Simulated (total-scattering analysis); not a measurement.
# The zinc-blende solid solution (Zn₀.₃₇,Cd₀.₃₆,Hg₀.₂₇)Te on heating

512 atoms of the zinc-blende solid solution (Zn₀.₃₇,Cd₀.₃₆,Hg₀.₂₇)Te were heated step by step at zero pressure. The method: classical molecular dynamics, Stillinger-Weber II-VI potential (Zhou et al., Phys. Rev. B 88, 085309 (2013)). Each point is an average over 5.2 ps; the energy holds the mean potential energy and 3/2 kT of motion. The run at 1920 K is left out, neither a sound crystal nor a full liquid.

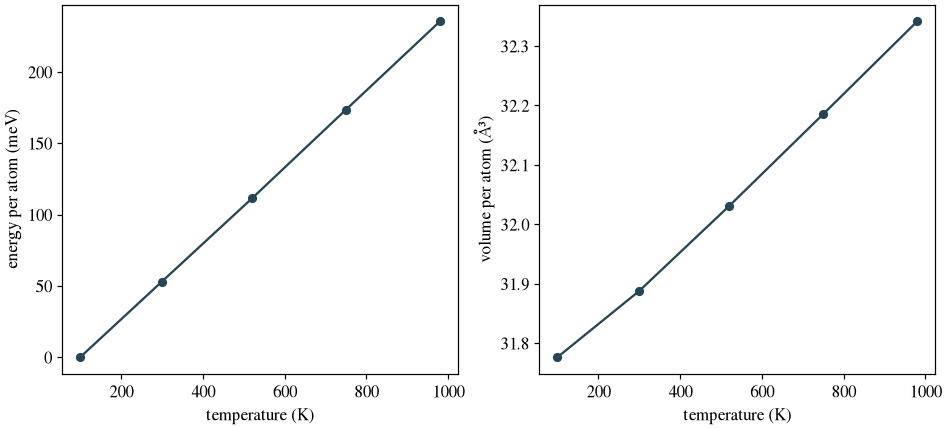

In the crystal the energy rises in a nearly straight line. Up to 520 K its slope is 3.07 k per atom (k is Boltzmann's constant). Classical mechanics gives 3 k for atoms on harmonic springs, half in motion and half in the springs: the rule of Dulong and Petit. Quantum effects, which this run leaves out, would lower it at low temperature. The volume per atom grows with it. A straight line up to 520 K means a linear expansion coefficient of 6.3 × 10⁻⁶ per K (a third of the relative slope of the volume). That is this potential's value, not a measured one. None of the runs shown melted in its few picoseconds. A small perfect crystal without a surface can be heated well beyond its melting point before it melts.

```
T (K)    state  energy from the first point (meV/atom)  volume (Å³/atom)
  100  crystal                                     0.0            31.776
  300  crystal                                    53.1            31.888
  520  crystal                                   111.3            32.031
  750  crystal                                   173.5            32.185
  980  crystal                                   235.4            32.342
```

Unless a measurement is named, the values are calculated.

Cost of the run (LAMMPS, dynamics of 29500 steps in all, Zn47Cd46Hg35Te128, 512 atoms): 37 s of wall time on 1 thread of Arm Neoverse V1, shared host.
